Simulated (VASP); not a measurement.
# KMgH3: change of polarisation, branches joined against displacement, fitted and tested on a withheld row

System: KMgH3, 1 K, 1 Mg and 3 H in the cell, space group Pm-3m. Cell as run: a = 4.025, b = 4.025, c = 4.025 Å, angles 90.0, 90.0, 90.0°, 5 atoms. From the study “KMgH3: polarisation by the Berry phase”.

Method: Born charge from Berry-phase polarisation, LDA; plane waves and PAW (VASP 6.6.1).

Computed values, one withheld:

| displacement (Å) | change of polarisation, branches joined (μC/cm²) |
| --- | --- |
| -0.04 | -0.969 |
| -0.02 | ? |
| 0 | 0.000 |
| 0.02 | 0.485 |
| 0.04 | 0.969 |

Q: Fit the rows given and predict the change of polarisation, branches joined at displacement = -0.02 Å.

**Law.** For small displacements the polarisation changes in proportion to them, with the effective charge as the constant. In symbols, ΔP = c0 + c1 u, with change of polarisation, branches joined in μC/cm².

**Fit.** Least squares on 4 rows: the means are 0.005 for u and 0.12125 for the value; the sums about the means are Sxx = 0.0035 and Sxy = 0.084795. So c1 = Sxy/Sxx = 24.2271 and c0 = 0.12125 − c1 × 0.005 = 1.1429e-4.

| displacement (Å) | computed | fit | computed − fit |
| --- | --- | --- | --- |
| -0.04 | -0.969 | -0.9690 | 0.0000 |
| 0 | 0.000 | 0.0001 | -0.0001 |
| 0.02 | 0.485 | 0.4847 | 0.0003 |
| 0.04 | 0.969 | 0.9692 | -0.0002 |

The slope is 24.23 μC/cm² per Å; times the cell's volume, 65.21 Å³, over 1602 it is a dipole of 0.986 e Å a cell per Å of this displacement.

**Prediction.** At displacement = -0.02 Å the law predicts -0.4844 μC/cm². The computed value is -0.485 μC/cm², within one unit of its last digit of the prediction. The row lies between fitted rows, so this is an interpolation. The miss is of the size of the rounding of the printed values.

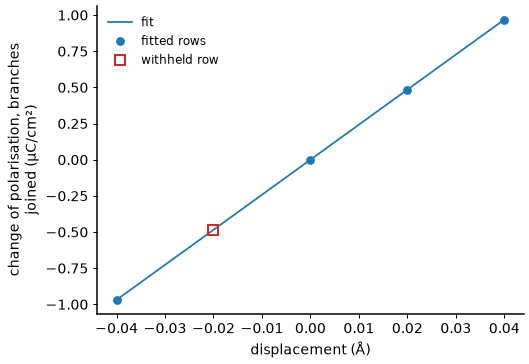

The rows, the fitted law and the withheld row.

Wall times in the study that this comes from, which may hold more runs than are used here (VASP, LDA, KMgH3, 5 atoms, k-mesh 6×6×6, cutoff 400 eV), all on 2 MPI ranks of AMD EPYC 9R45 (Zen 5), shared host:

| run | runs | wall time |
| --- | --- | --- |
| SCF | 6 | 3 to 9.6 s each |
| dielectric response | 1 | 51 s |

[Hosts, paths, dates, database ids (printed as entryN), source tags and the programs' standing remarks are cut or masked in the printed files.]
